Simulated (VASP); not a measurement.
# Lattice of PbAu2 across functionals and dispersion corrections, part 2 of 3

Aim: relax PbAu2 at several levels and hold each cell against experiment. The start is a cell from a database of measured crystal structures.

VASP 6.6.1, plane waves and PAW; the level of theory is named at each step.

So far. Step 2 (Relaxation with LDA): It ends with forces that vanish by symmetry and a pressure of -0.01 GPa. The volume lies -1.4 % from that of the database's start, which holds the thermal and zero-point expansion of its experiment. The conventional cell has a = 7.890 Å.

The database entry behind the starting cell is an old determination (1934), so it need not match the best structure at ambient conditions.

### Step 3. Relaxation with PBEsol

This step: PBEsol; plane waves and PAW (Pb_d, Au) (VASP 6.6.1).

PBEsol restores the gradient expansion of exchange and is tuned for the cells of solids.

File INCAR:

```
SYSTEM = PbAu2
PREC = Accurate
ENCUT = 520
EDIFF = 1E-06
NELM = 100
ISMEAR = -1
SIGMA = 0.05
LREAL = .FALSE.
ALGO = Normal
GGA = PS
NBANDS = 44
LASPH = .TRUE.
LORBIT = 11
LWAVE = .FALSE.
LCHARG = .FALSE.
KPAR = 4
IBRION = 2
NSW = 60
ISIF = 3
EDIFFG = -0.01
```

File POSCAR:

```
PbAu2
1.0
    0.0000000000      3.9635000000      3.9635000000
    3.9635000000      0.0000000000      3.9635000000
    3.9635000000      3.9635000000      0.0000000000
Pb Au
2 4
Direct
    0.0000000000      0.0000000000      0.0000000000
    0.2500000000      0.2500000000      0.2500000000
    0.6250000000      0.6250000000      0.6250000000
    0.1250000000      0.6250000000      0.6250000000
    0.6250000000      0.6250000000      0.1250000000
    0.6250000000      0.1250000000      0.6250000000
```

File KPOINTS:

```
Automatic mesh
0
Gamma
4 4 4
0 0 0
```

Potentials, in the order of the species: Pb_d and Au (PBE family, release 64).

Command:

```console
$ mpirun -np 4 vasp_std
```

Log:

```text
[banner, memory and clock lines left out]
running    4 mpi-ranks, on    1 nodes
 distrk:  each k-point on    1 cores,    4 groups
 distr:  one band on    1 cores,    1 groups

 POSCAR found type information on POSCAR PbAu
 POSCAR found :  2 types and       6 ions
 [... a notice as in an earlier step ...]

 LDA part: xc-table for (Slater+PW92), standard interpolation
 POSCAR, INCAR and KPOINTS ok, starting setup
 FFT: planning ... GRIDC
 FFT: planning ... GRID_SOFT
 FFT: planning ... GRID
 WAVECAR not read
 entering main loop
       N       E                     dE             d eps       ncg     rms          rms(c)
DAV:   1     0.778357733824E+03    0.77836E+03   -0.34173E+04   704   0.185E+03
DAV:   2     0.588054471866E+02   -0.71955E+03   -0.69350E+03   744   0.492E+02
DAV:   3    -0.216441808837E+02   -0.80450E+02   -0.76614E+02   764   0.177E+02
DAV:   4    -0.254869355595E+02   -0.38428E+01   -0.37941E+01   872   0.365E+01
DAV:   5    -0.256286914041E+02   -0.14176E+00   -0.14169E+00   948   0.754E+00    0.155E+01
DAV:   6    -0.240548052610E+02    0.15739E+01   -0.60317E+00   792   0.134E+01    0.108E+01
DAV:   7    -0.239834582290E+02    0.71347E-01   -0.26161E-01   860   0.315E+00    0.565E+00
DAV:   8    -0.239571578241E+02    0.26300E-01   -0.75926E-02   940   0.165E+00    0.427E-01
DAV:   9    -0.239557355603E+02    0.14223E-02   -0.72319E-03   920   0.745E-01    0.131E-01
DAV:  10    -0.239555979825E+02    0.13758E-03   -0.11481E-03   940   0.252E-01    0.253E-02
DAV:  11    -0.239556036515E+02   -0.56690E-05   -0.35743E-05   884   0.433E-02    0.498E-03
DAV:  12    -0.239556036724E+02   -0.20919E-07   -0.18097E-06   508   0.856E-03
   1 F= -.23955604E+02 E0= -.23950574E+02  d E =-.239556E+02
 curvature:   0.00 expect dE= 0.000E+00 dE for cont linesearch  0.000E+00
 trial: gam= 0.00000 g(F)=  0.354E-47 g(S)=  0.136E-01 ort = 0.000E+00 (trialstep = 0.100E+01)
 search vector abs. value=  0.136E-01
 bond charge predicted
       N       E                     dE             d eps       ncg     rms          rms(c)
DAV:   1    -0.242426108073E+02   -0.28701E+00   -0.67455E+00   768   0.238E+01    0.320E+00
DAV:   2    -0.239746859947E+02    0.26792E+00   -0.74863E-01   768   0.694E+00    0.130E+00
DAV:   3    -0.239572578166E+02    0.17428E-01   -0.58980E-02   852   0.202E+00    0.821E-01
DAV:   4    -0.239553492103E+02    0.19086E-02   -0.14567E-02   972   0.104E+00    0.155E-01
DAV:   5    -0.239553448761E+02    0.43341E-05   -0.22821E-03   876   0.366E-01    0.126E-01
DAV:   6    -0.239552414193E+02    0.10346E-03   -0.51673E-04   764   0.128E-01    0.100E-02
DAV:   7    -0.239552428626E+02   -0.14433E-05   -0.23140E-05   896   0.302E-02    0.448E-03
DAV:   8    -0.239552431729E+02   -0.31027E-06   -0.84289E-07   408   0.915E-03
   2 F= -.23955243E+02 E0= -.23949440E+02  d E =0.360500E-03
 trial-energy change:    0.000360  1 .order    0.000213   -0.013615    0.014041
 step:   0.4843(harm=  0.4923)  dis= 0.00000  next Energy=   -23.958884 (dE=-0.328E-02)
 bond charge predicted
       N       E                     dE             d eps       ncg     rms          rms(c)
DAV:   1    -0.240359523914E+02   -0.80710E-01   -0.17713E+00   764   0.120E+01    0.163E+00
DAV:   2    -0.239637970773E+02    0.72155E-01   -0.20708E-01   768   0.364E+00    0.625E-01
DAV:   3    -0.239592858480E+02    0.45112E-02   -0.15658E-02   856   0.105E+00    0.375E-01
DAV:   4    -0.239588792733E+02    0.40657E-03   -0.36654E-03   984   0.515E-01    0.790E-02
DAV:   5    -0.239589122825E+02   -0.33009E-04   -0.53475E-04   940   0.190E-01    0.608E-02
DAV:   6    -0.239588899439E+02    0.22339E-04   -0.13054E-04   856   0.710E-02    0.391E-03
DAV:   7    -0.239588900334E+02   -0.89583E-07   -0.56935E-06   696   0.143E-02
   3 F= -.23958890E+02 E0= -.23953523E+02  d E =-.328636E-02
 curvature:  -0.25 expect dE=-0.658E-10 dE for cont linesearch -0.658E-10
 trial: gam= 0.00000 g(F)=  0.129E-47 g(S)=  0.268E-09 ort =-0.191E-05 (trialstep = 0.897E+00)
 search vector abs. value=  0.368E-09
 reached required accuracy - stopping structural energy minimisation
```

Run time: 19 s. Hardware: 4 MPI ranks of Intel Xeon 6975P-C (Granite Rapids), shared host; peak memory 1.1 GiB; 75 s of CPU time.

OUTCAR, selected parts (step 3):

```text
 Found      8 irreducible k-points:

   NELECT =      72.0000    total number of electrons

 E-fermi :   8.3140

 k-point     1 :       0.0000    0.0000    0.0000
  band No.  band energies     occupation
    ...
     32       6.9266      2.00000
     33       6.9266      2.00000
     34       7.4118      2.00000
     35       7.4118      2.00000
     36       7.4118      2.00000
     37       8.7596      0.00027
     38       9.7511      0.00000
     39       9.7511      0.00000
     40       9.7511      0.00000
     41      11.2339      0.00000
    ...

 k-point     2 :       0.2500    0.0000    0.0000
  band No.  band energies     occupation
    ...
     32       5.9790      2.00000
     33       6.9265      2.00000
     34       6.9973      2.00000
     35       7.7270      1.99998
     36       7.7270      1.99998
     37       8.7259      0.00053
     38       9.5176      0.00000
     39       9.5176      0.00000
     40      11.3446      0.00000
     41      11.3446      0.00000
    ...

  Total       -0.0001053     -0.0001053     -0.0001053      0.0000000      0.0000000     -0.0000000
  in kB       -0.0013431     -0.0013431     -0.0013431      0.0000000      0.0000000     -0.0000000
  external PRESSURE =      -0.0013431 kB  Pullay stress =       0.0000000 kB

  energy-cutoff  :      520.00
  volume of cell :      125.62
      direct lattice vectors                 reciprocal lattice vectors
    -0.000000000  3.975095340  3.975095340    -0.125783147  0.125783147  0.125783147
     3.975095340  0.000000000  3.975095340     0.125783147 -0.125783147  0.125783147
     3.975095340  3.975095340 -0.000000000     0.125783147  0.125783147 -0.125783147

 POSITION                                       TOTAL-FORCE (eV/Angst)
 -----------------------------------------------------------------------------------
      0.00000      0.00000      0.00000         0.000000      0.000000      0.000000
      1.98755      1.98755      1.98755        -0.000000     -0.000000     -0.000000
      4.96887      4.96887      4.96887         0.000000      0.000000     -0.000000
      4.96887      2.98132      2.98132         0.000000      0.000000     -0.000000
      2.98132      2.98132      4.96887         0.000000      0.000000     -0.000000
      2.98132      4.96887      2.98132         0.000000      0.000000     -0.000000
 -----------------------------------------------------------------------------------
    total drift:                                0.000000      0.000000      0.000000

  FREE ENERGIE OF THE ION-ELECTRON SYSTEM (eV)
  ---------------------------------------------------
  free  energy   TOTEN  =       -23.9588900334 eV

  energy  without entropy=      -23.9481554037  energy(sigma->0) =      -23.95352272

 total charge
# of ion       s       p       d       tot
------------------------------------------
    1        1.411   0.661   9.825  11.897
    2        1.411   0.661   9.825  11.897
    3        0.590   0.337   8.735   9.662
    4        0.590   0.337   8.735   9.662
    5        0.590   0.337   8.735   9.662
    6        0.590   0.337   8.735   9.662
--------------------------------------------------
tot          5.182   2.669  54.591  62.442

[... 9 parts as in an earlier step ...]

[... 5 further parts left out ...]
```

CONTCAR:

```
PbAu2
   1.00000000000000
    -0.0000000000000000    3.9750953399134210    3.9750953399134210
     3.9750953399134210    0.0000000000000000    3.9750953399134210
     3.9750953399134210    3.9750953399134210   -0.0000000000000000
  Pb              Au
     2     4
Direct
     0.0000000000000000    0.0000000000000000    0.0000000000000000
     0.2500000000000000    0.2500000000000000    0.2500000000000000
     0.6250000000000000    0.6250000000000000    0.6250000000000000
     0.1250000000000000    0.6250000000000000    0.6250000000000000
     0.6250000000000000    0.6250000000000000    0.1250000000000000
     0.6250000000000000    0.1250000000000000    0.6250000000000000
```

The PAW data sets were made with PBE, which is usual practice but a small mismatch for other functionals.

Step by step:

| step | energy less that of the first step (eV) | largest force (eV/Å) | pressure (GPa) | volume (Å³) |
| --- | --- | --- | --- | --- |
| 1 | 0.0000 | 0.0000 | 0.97 | 124.53 |
| 2 | 0.0004 | 0.0000 | -0.98 | 126.80 |
| 3 | -0.0033 | 0.0000 | 0.00 | 125.62 |

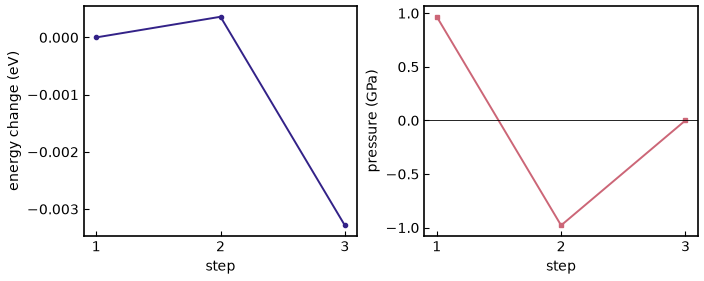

Energy and pressure along the relaxation.

```csv
"conventional cell, symmetrised",before,after,change
a (Å),7.927,7.950,+0.3 %
b (Å),7.927,7.950,+0.3 %
c (Å),7.927,7.950,+0.3 %
volume (Å³/atom),20.75,20.94,+0.9 %
```

The relaxed structure:

```xyz
6
Lattice="0.0000 3.9751 3.9751 3.9751 0.0000 3.9751 3.9751 3.9751 0.0000" Properties=species:S:1:pos:R:3 pbc="T T T"
Pb    0.0000    0.0000    0.0000
Pb    1.9875    1.9875    1.9875
Au    4.9689    4.9689    4.9689
Au    4.9689    2.9813    2.9813
Au    2.9813    2.9813    4.9689
Au    2.9813    4.9689    2.9813
```

Numbers from this step:

```
free energy (TOTEN)             : -23.96 eV
energy at zero smearing         : -23.95 eV
Fermi energy                    : 8.314 eV
pressure                        : -1.34e-4 GPa
SCF cycles over all ionic steps : 27
gap on the k-mesh               : 0.2768 eV
least direct gap on the k-mesh  : 0.3290 eV
```

It ends at 20.94 Å³/atom, +0.9 % from the start, with 0.00 GPa left. The conventional cell has a = 7.950 Å.

### Step 4. Relaxation with r2SCAN

This step: r2SCAN; plane waves and PAW (Pb_d, Au) (VASP 6.6.1).

r2SCAN adds the kinetic-energy density, costs more than a GGA and is run with LASPH.

INCAR: that of step 3 with these lines changed.

```diff
@@ -9,5 +9,5 @@
 ALGO = Normal
-GGA = PS
+METAGGA = R2SCAN
+LASPH = .TRUE.
 NBANDS = 44
-LASPH = .TRUE.
 LORBIT = 11
```

POSCAR is that of step 3.

KPOINTS is that of step 3.

Command:

```console
$ mpirun -np 4 vasp_std
```

Log:

```text
[banner, memory and clock lines left out]
running    4 mpi-ranks, on    1 nodes
[...]
[... a notice as in an earlier step ...]

 LDA part: xc-table for (None), standard interpolation
 POSCAR, INCAR and KPOINTS ok, starting setup
[...]
entering main loop
       N       E                     dE             d eps       ncg     rms          rms(c)
DAV:   1     0.491259814142E+03    0.49126E+03   -0.35068E+04   704   0.190E+03
DAV:   2    -0.248073536197E+03   -0.73933E+03   -0.71276E+03   736   0.504E+02
DAV:   3    -0.334034324493E+03   -0.85961E+02   -0.81966E+02   768   0.185E+02
DAV:   4    -0.338220115918E+03   -0.41858E+01   -0.41295E+01   884   0.386E+01
[...]
DAV:  12    -0.315131238845E+03   -0.79332E-05   -0.57922E-05   968   0.448E-02    0.137E-02
DAV:  13    -0.315131231255E+03    0.75900E-05   -0.26159E-05   748   0.364E-02    0.325E-03
DAV:  14    -0.315131231111E+03    0.14477E-06   -0.13276E-06   420   0.101E-02
   1 F= -.31513123E+03 E0= -.31512646E+03  d E =-.315131E+03
[...]
2 F= -.31514037E+03 E0= -.31512822E+03  d E =-.913697E-02
 trial-energy change:   -0.009137  1 .order   -0.029281   -0.341338    0.282776
 step:   0.4985(harm=  0.5469)  dis= 0.00000  next Energy=  -315.213814 (dE=-0.826E-01)
[...]
N       E                     dE             d eps       ncg     rms          rms(c)
DAV:   1    -0.316958770273E+03   -0.18184E+01   -0.40228E+01   764   0.554E+01    0.783E+00
DAV:   2    -0.315290009217E+03    0.16688E+01   -0.50891E+00   780   0.178E+01    0.267E+00
DAV:   3    -0.315220764365E+03    0.69245E-01   -0.34036E-01   840   0.474E+00    0.158E+00
DAV:   4    -0.315211599094E+03    0.91653E-02   -0.84137E-02   976   0.248E+00    0.528E-01
DAV:   5    -0.315212538580E+03   -0.93949E-03   -0.50929E-03   840   0.575E-01    0.167E-01
DAV:   6    -0.315212621613E+03   -0.83032E-04   -0.68107E-04   884   0.184E-01    0.275E-02
DAV:   7    -0.315212606756E+03    0.14857E-04   -0.55069E-05   924   0.521E-02    0.220E-02
DAV:   8    -0.315212612224E+03   -0.54679E-05   -0.97692E-06   644   0.171E-02    0.698E-03
DAV:   9    -0.315212612508E+03   -0.28420E-06   -0.13811E-06   480   0.710E-03
   3 F= -.31521261E+03 E0= -.31520468E+03  d E =-.813814E-01
[...]
reached required accuracy - stopping structural energy minimisation
```

Elapsed: 71 s, on 4 MPI ranks; peak memory 1.2 GiB; 4.6 min of CPU time.

OUTCAR, selected parts (step 4):

```text
  Total       -0.0266041     -0.0266041     -0.0266041     -0.0000000     -0.0000000      0.0000000
  in kB       -0.3272614     -0.3272614     -0.3272614     -0.0000000     -0.0000000      0.0000000
  external PRESSURE =      -0.3272614 kB  Pullay stress =       0.0000000 kB

 POSITION                                       TOTAL-FORCE (eV/Angst)
 -----------------------------------------------------------------------------------
      0.00000      0.00000      0.00000        -0.000000     -0.000000     -0.000000
      2.01163      2.01163      2.01163         0.000000      0.000000      0.000000
      5.02908      5.02908      5.02908         0.000000     -0.000000     -0.000000
      5.02908      3.01745      3.01745         0.000000     -0.000000     -0.000000
      3.01745      3.01745      5.02908         0.000000     -0.000000     -0.000000
      3.01745      5.02908      3.01745         0.000000     -0.000000     -0.000000
 -----------------------------------------------------------------------------------
    total drift:                                0.000000      0.000000      0.000000

  FREE ENERGIE OF THE ION-ELECTRON SYSTEM (eV)
  ---------------------------------------------------
  free  energy   TOTEN  =      -315.2126125078 eV

  energy  without entropy=     -315.1967388947  energy(sigma->0) =     -315.20467570

[... 2 parts as in an earlier step ...]

[... 2 further parts left out ...]
[key lines of the parts left out:]
E-fermi :   7.9197
```

The steps of the relaxation:

```csv
step,energy less that of the first step (eV),largest force (eV/Å),pressure (GPa),volume (Å³)
1,0.0000,0.0000,4.84,124.53
2,-0.0091,0.0000,-3.67,136.17
3,-0.0814,0.0000,-0.03,130.25
```

```
conventional cell, symmetrised  before  after  change
                         a (Å)   7.927  8.047  +1.5 %
                         b (Å)   7.927  8.047  +1.5 %
                         c (Å)   7.927  8.047  +1.5 %
              volume (Å³/atom)   20.75  21.71  +4.6 %
```

The relaxed structure:

```cif
data_structure
_symmetry_space_group_name_H-M 'P 1'
_symmetry_Int_Tables_number 1
_cell_length_a 5.6898
_cell_length_b 5.6898
_cell_length_c 5.6898
_cell_angle_alpha 60.000
_cell_angle_beta 60.000
_cell_angle_gamma 60.000
_cell_volume 130.25
loop_
_atom_site_label
_atom_site_type_symbol
_atom_site_fract_x
_atom_site_fract_y
_atom_site_fract_z
_atom_site_occupancy
Pb1 Pb 0.00000 0.00000 0.00000 1
Pb2 Pb 0.25000 0.25000 0.25000 1
Au3 Au 0.62500 0.62500 0.62500 1
Au4 Au 0.12500 0.62500 0.62500 1
Au5 Au 0.62500 0.62500 0.12500 1
Au6 Au 0.62500 0.12500 0.62500 1
```

It ends at 21.71 Å³/atom, +4.6 % from the start, with -0.03 GPa left. The conventional cell has a = 8.047 Å.

### Step 5. Relaxation with r2SCAN + rVV10

This step: r2SCAN with rVV10; plane waves and PAW (Pb_d, Au) (VASP 6.6.1).

LUSE_VDW switches on a nonlocal correlation term for dispersion.

INCAR: that of step 4 with these lines changed.

```diff
@@ -10,2 +10,6 @@
 METAGGA = R2SCAN
+LUSE_VDW = .TRUE.
+IVDW_NL = 2
+BPARAM = 11.95
+CPARAM = 0.0093
 LASPH = .TRUE.
```

POSCAR is that of step 4.

KPOINTS is that of step 4.

Command:

```console
$ mpirun -np 4 vasp_std
```

Log:

```text
[banner, memory and clock lines left out]
running    4 mpi-ranks, on    1 nodes
[...]
|                                                                             |
|               ----> ADVICE to this user running VASP <----                  |
|                                                                             |
|     You have switched on vdW-DFT.                                           |
|     This routine was written and supplied by Jiri Klimes. We recommend      |
|     that you carefully read and cite the following publications:            |
|       J. Klimes, D.R. Bowler, A. Michelides                                 |
|          J. Phys.: Cond Matt. 22 022201 (2010)                              |
|       J. Klimes, D.R. Bowler, A. Michelides                                 |
|          Phys. Rev. B. 83, 195131 (2011)                                    |
|     and references therein.                                                 |
|                                                                             |

[...]
DAV:   7    -0.313605912446E+03    0.10240E-04   -0.28934E-05   928   0.384E-02    0.161E-02
Total rVV10 correction in eV:      1.5966972    82.3488226
Total rVV10 correction in eV:      1.5966972    82.3488226
Total rVV10 correction in eV:      1.5966972    82.3488226
Total rVV10 correction in eV:      1.5966972    82.3488226
DAV:   8    -0.313605913708E+03   -0.12623E-05   -0.42112E-06   612   0.112E-02    0.547E-03
Total rVV10 correction in eV:      1.5966897    82.3488226
Total rVV10 correction in eV:      1.5966897    82.3488226
Total rVV10 correction in eV:      1.5966897    82.3488226
Total rVV10 correction in eV:      1.5966897    82.3488226
DAV:   9    -0.313605913473E+03    0.23472E-06   -0.77345E-07   384   0.544E-03
Total rVV10 correction in eV:      1.5966811    82.3488226
Total rVV10 correction in eV:      1.5966811    82.3488226
Total rVV10 correction in eV:      1.5966811    82.3488226
Total rVV10 correction in eV:      1.5966811    82.3488226
Total rVV10 correction in eV:      1.5966833    82.3488226
Total rVV10 correction in eV:      1.5966833    82.3488226
Total rVV10 correction in eV:      1.5966833    82.3488226
Total rVV10 correction in eV:      1.5966833    82.3488226
   3 F= -.31360591E+03 E0= -.31359953E+03  d E =-.375084E-01
[...]
reached required accuracy - stopping structural energy minimisation
```

Wall time 4 min (4 MPI ranks); peak memory 2.2 GiB; 16 min of CPU time.

Parts of OUTCAR (step 5):

```text
  Total       -0.0083123     -0.0083123     -0.0083123      0.0000000     -0.0000000      0.0000000
  in kB       -0.1038057     -0.1038057     -0.1038057      0.0000000     -0.0000000      0.0000000
  external PRESSURE =      -0.1038057 kB  Pullay stress =       0.0000000 kB

 POSITION                                       TOTAL-FORCE (eV/Angst)
 -----------------------------------------------------------------------------------
      0.00000     -0.00000      0.00000        -0.000000     -0.000000     -0.000000
      2.00154      2.00154      2.00154         0.000000      0.000000      0.000000
      5.00384      5.00384      5.00384         0.000000      0.000000     -0.000000
      5.00384      3.00230      3.00230         0.000000      0.000000     -0.000000
      3.00230      3.00230      5.00384         0.000000      0.000000     -0.000000
      3.00230      5.00384      3.00230         0.000000      0.000000     -0.000000
 -----------------------------------------------------------------------------------
    total drift:                                0.000000      0.000000      0.000000

  FREE ENERGIE OF THE ION-ELECTRON SYSTEM (eV)
  ---------------------------------------------------
  free  energy   TOTEN  =      -313.6059134733 eV

  energy  without entropy=     -313.5931452591  energy(sigma->0) =     -313.59952937

[... 2 parts as in an earlier step ...]

[... 2 further parts left out ...]
[key lines of the parts left out:]
E-fermi :   8.1095
```

Step by step:

```csv
step,energy less that of the first step (eV),largest force (eV/Å),pressure (GPa),volume (Å³)
1,0.0000,0.0000,3.32,124.53
2,0.0024,0.0000,-2.95,132.44
3,-0.0375,0.0000,-0.01,128.30
```

| conventional cell, symmetrised | before | after | change |
| --- | --- | --- | --- |
| a (Å) | 7.927 | 8.006 | +1.0 % |
| b (Å) | 7.927 | 8.006 | +1.0 % |
| c (Å) | 7.927 | 8.006 | +1.0 % |
| volume (Å³/atom) | 20.75 | 21.38 | +3.0 % |

The relaxed structure:

```cif
data_structure
_symmetry_space_group_name_H-M 'P 1'
_symmetry_Int_Tables_number 1
_cell_length_a 5.6612
_cell_length_b 5.6612
_cell_length_c 5.6612
_cell_angle_alpha 60.000
_cell_angle_beta 60.000
_cell_angle_gamma 60.000
_cell_volume 128.30
loop_
_atom_site_label
_atom_site_type_symbol
_atom_site_fract_x
_atom_site_fract_y
_atom_site_fract_z
_atom_site_occupancy
Pb1 Pb 0.00000 0.00000 0.00000 1
Pb2 Pb 0.25000 0.25000 0.25000 1
Au3 Au 0.62500 0.62500 0.62500 1
Au4 Au 0.12500 0.62500 0.62500 1
Au5 Au 0.62500 0.62500 0.12500 1
Au6 Au 0.62500 0.12500 0.62500 1
```

It ends at 21.38 Å³/atom, +3.0 % from the start, with -0.01 GPa left. The conventional cell has a = 8.006 Å. Against plain r2SCAN, the dispersion term moves a by -0.5 %.

(Continued in part 3 of 3.)

[Lines on the potential files, build, host, timing and source positions are cut from VASP's logs without a mark.]

[Logs are printed without paths, hosts, clocks, repeated set-up lines and the standing remarks that a program may print on its own settings, such as how far it seeks lower states.]

[Hosts, paths, dates, database ids (printed as entryN), source tags and the programs' standing remarks are cut or masked in the printed files.]

[A measured line is paired with the nearest computed mode of its activity, which favours agreement.]

[In band tables of VASP the shares of atoms and orbitals are scaled to a sum of 1 inside the atoms' spheres.]
